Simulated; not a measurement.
Single-point calculation of C4Cl4Cu4O4

C4Cl4Cu4O4 ([CuCl(CO)]4 cubane), computed with RKS PBE/def2-mTZVPP.

Some settings of this run were made unusual or wrong on purpose. The geometry comes from this level: r2SCAN-D4/def2-SVP. Figures and captions count atoms from 1; the log counts them from 0 in places.

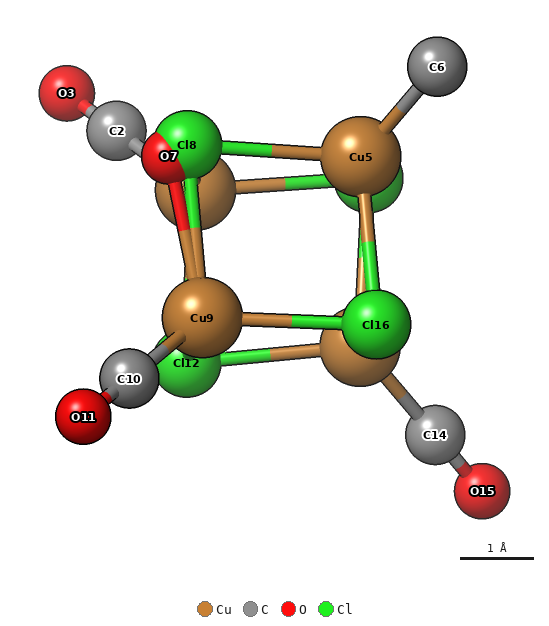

The input geometry (ball-and-stick view, seen at a tilt; atoms are numbered from 1 in the order of the input). Sticks mark near contacts. Bond lengths as drawn: Cl–Cu 2.40 Å, Cl–O 0.30 Å, Cu–O 2.28 Å, C–Cu 1.81 Å and C–O 1.14 Å.

Input file
```yaml
crystal:
  periodic: [false, false, false]
  atoms:
    - {symbol: Cu, position_ang: [1.427913, -1.265147, 0.279872]}
    - {symbol: C, position_ang: [2.769978, -2.458512, 0.539481]}
    - {symbol: O, position_ang: [3.612188, -3.210987, 0.701245]}
    - {symbol: Cl, position_ang: [1.223021, -0.152451, -1.840146]}
    - {symbol: Cu, position_ang: [-1.106957, -0.596118, -1.462499]}
    - {symbol: C, position_ang: [-2.152779, -1.152231, -2.837147]}
    - {symbol: O, position_ang: [-0.855365, -1.983101, 0.782158]}
    - {symbol: Cl, position_ang: [-0.855365, -1.983101, 0.482158]}
    - {symbol: Cu, position_ang: [-1.064469, 0.133733, 1.598962]}
    - {symbol: C, position_ang: [-2.065283, 0.255719, 3.107675]}
    - {symbol: O, position_ang: [-2.693425, 0.329364, 4.057262]}
    - {symbol: Cl, position_ang: [1.273166, 0.682464, 1.675809]}
    - {symbol: Cu, position_ang: [0.746459, 1.726732, -0.423053]}
    - {symbol: C, position_ang: [1.447776, 3.355113, -0.809331]}
    - {symbol: O, position_ang: [1.887924, 4.381156, -1.044313]}
    - {symbol: Cl, position_ang: [-1.637908, 1.452306, -0.324377]}
basis:
  gaussian: {orbitals: def2-mTZVPP, fitting: {mean_field: def2-universal-jkfit}, final_grid: {core_spheres: 20, valence_spheres: 16, degree: 47}}
hamiltonian: {xc: {name: PBE}}
scf: {omitted_lower_state_checks: [starts]}
output: {forces: true}
```

Launch command:
```bash
dft run in.yaml --threads 2 --pin off --events-out ev --progress --plain --max-ram 32768MiB --backend cuda --devices 0, --max-vram 18GiB
```

Log
```
Functional definition: PBE
  name "PBE"
  cite "Perdew, Burke & Ernzerhof, Phys. Rev. Lett. 77, 3865 (1996) doi:10.1103/PhysRevLett.77.3865"
  parent pbe
  parameter kappa = 0.804
  parameter beta = 0.06672455060314922
  exchange = pbe_x(kappa = kappa, mu = beta*pi^2/3)
  correlation = pbe_c(beta = beta)
these checks for a lower state are left out or cut short: starts
2176 factors; integrals over basis functions are off by at most 8.8e-1 eV
mean field evaluation 1: about -239480.6468 eV, gradient 2.0e2 eV
mean field evaluation 2: about -237887.4327 eV, gradient 6.1e2 eV
mean field evaluation 4: about -239474.0698 eV, gradient 2.3e2 eV
mean field evaluation 8: about -239535.7874 eV, gradient 1.9e0 eV
mean field -239535.83006355 eV, -8802.7793916182 hartree, gradient 1.2e-5 eV, S^2 0.000000; 0 other end points of the search recorded, 0 dependent functions left out
the calculation of the forces begins
reference -239535.83014163 eV, -8802.7793944877 hartree; 120, 120 occupied and 292, 292 virtual orbitals, 2176 factors
Total energy: -239535.83014163 eV, -8802.7793944877 hartree
Atom 0 at     1.427913    -1.265147     0.279872 Å, force     0.667224     0.900113    -0.011440 eV/Å
Atom 1 at     2.769978    -2.458512     0.539481 Å, force    -0.444863     0.247993    -0.100725 eV/Å
Atom 2 at     3.612188    -3.210987     0.701245 Å, force     0.653633    -0.622870     0.172560 eV/Å
Atom 3 at     1.223021    -0.152451    -1.840146 Å, force     0.123827    -0.152998     0.225153 eV/Å
Atom 4 at    -1.106957    -0.596118    -1.462499 Å, force    -0.437318     0.867867    -1.128222 eV/Å
Atom 5 at    -2.152779    -1.152231    -2.837147 Å, force     0.038273    -0.241599     0.218367 eV/Å
Atom 6 at    -0.855365    -1.983101     0.782158 Å, force    -0.024617     1.955113 10867.870397 eV/Å
Atom 7 at    -0.855365    -1.983101     0.482158 Å, force    -0.880397    -5.405205 -10868.556398 eV/Å
Atom 8 at    -1.064469     0.133733     1.598962 Å, force     0.348596     1.940998     0.670476 eV/Å
Atom 9 at    -2.065283     0.255719     3.107675 Å, force     0.388325     0.358436    -0.646848 eV/Å
Atom 10 at    -2.693425     0.329364     4.057262 Å, force    -0.734268    -0.246031     1.105803 eV/Å
Atom 11 at     1.273166     0.682464     1.675809 Å, force     0.168556     0.161093     0.038344 eV/Å
Atom 12 at     0.746459     1.726732    -0.423053 Å, force    -0.018472    -0.011651     0.009064 eV/Å
Atom 13 at     1.447776     3.355113    -0.809331 Å, force    -0.131940    -0.303750     0.067406 eV/Å
Atom 14 at     1.887924     4.381156    -1.044313 Å, force     0.256861     0.595051    -0.138397 eV/Å
Atom 15 at    -1.637908     1.452306    -0.324377 Å, force     0.026581    -0.042561     0.204461 eV/Å
Dipole moment:     0.409628    -0.173998     0.546517 e Å
Checks for a lower state left out: starts
```

Outcome

| quantity | value |
| --- | --- |
| outcome | converged |
| total energy | −239535.8301 eV |
| SCF solution under orbital rotations | stable |
| largest force (length of the vector) | 10868.558 eV/Å |
| dipole moment | 3.39 D |
| hardware | 2 CPU threads, shared host |
| wall time | 11 s (CPU time 7.2 s; the host was busy) |
| peak memory | 0.9 GiB |

A setting was made wrong on purpose: two atoms are placed far too close. The run converged all the same; its numbers are those of the faulty input and shouldn't be used.

Hardware used: one NVIDIA H100 GPU, with 2 threads of AMD EPYC 7R13. The machine and GPU were shared with other jobs. The program was a development build.
